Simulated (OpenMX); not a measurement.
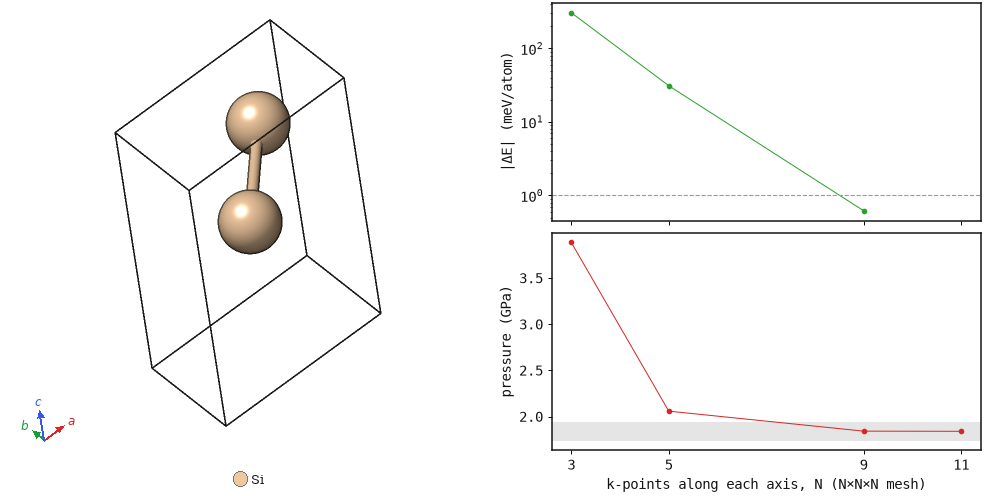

Beside the plot: the structure.

Scan of the k-point mesh.
System: Si (P-1, 2 atoms in the cell).
Method: Kohn-Sham DFT of a periodic cell, PBE, OpenMX 2013 PBE set in OpenMX 3.8.5; Fermi–Dirac smearing of 0.05 eV.
ΔE is the free energy less its value at the densest setting, 11×11×11.
Dashed lines or grey bands mark the tolerance: 1 meV/atom and 0.1 GPa.
The atoms sit off their equilibrium sites.

What is enough for the free energy to 1 meV/atom?

The free energy is within 1 meV/atom of the densest setting's value from 9×9×9 on. It is off by 310 meV/atom at 3×3×3 and 31 meV/atom at 5×5×5 (always above it). The system has a gap, so the error falls steeply with the mesh.

How does the pressure behave (tolerance 0.1 GPa)?

The pressure is within 0.1 GPa of the densest setting's value from 9×9×9 on. It is 3.9 GPa at 3×3×3, 2.1 GPa at 5×5×5 and 1.8 GPa at 11×11×11.

Run times: 4 timed runs behind this (PBE single point; inputs of 2 atoms) needed 24 to 42 s of wall time each, on one thread of Arm Neoverse V1 or Arm Neoverse V2. Launch command: `openmx Si.dat -nt 1 > Si.std`. The hosts were shared with other jobs.
